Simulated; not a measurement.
# Counting the atoms in a cell of Ca₃AsCl₃

Ca₃AsCl₃, cubic, space group Pm3̄m (No. 221), with a = 5.779 Å. Cell and atoms were relaxed with PBE.

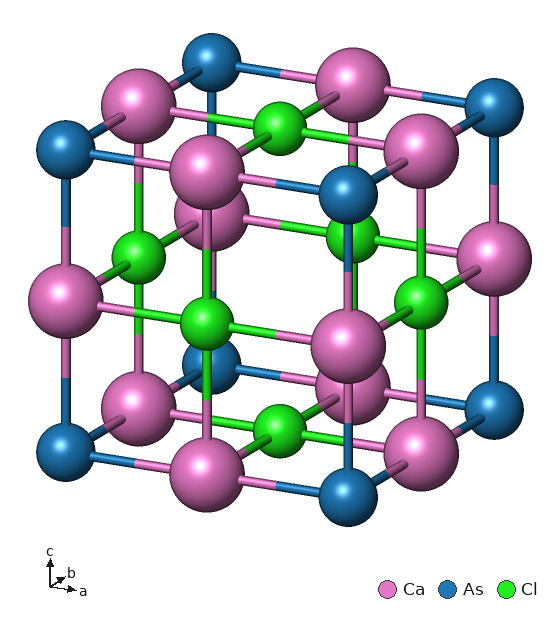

The picture shows more atoms than one cell owns: a corner is shared by eight cells, an edge by four and a face by two. That gives:

| element | place | drawn | share of each | atoms |
| --- | --- | --- | --- | --- |
| Ca | on an edge | 12 | 1/4 | 3 |
| As | at a corner | 8 | 1/8 | 1 |
| Cl | on a face | 6 | 1/2 | 3 |

So the cell holds 3 Ca, 1 As and 3 Cl, which is one formula unit of Ca₃AsCl₃.

Its volume is 192.97 Å³ and the atoms in it weigh 301.51 u, so the density is 301.51 × 1.6605 / 192.97 = 2.59 g/cm³.

The structure is taken as given: this run doesn't tell whether it is the form that the compound takes at room conditions.

Cost of the run (cell relaxation, PBE, Ca3AsCl3, 7 atoms, k-mesh 5×5×5, cutoff 420 eV): 5.8 s of wall time on 1 thread of AMD EPYC 9R45 (Zen 5), shared host.
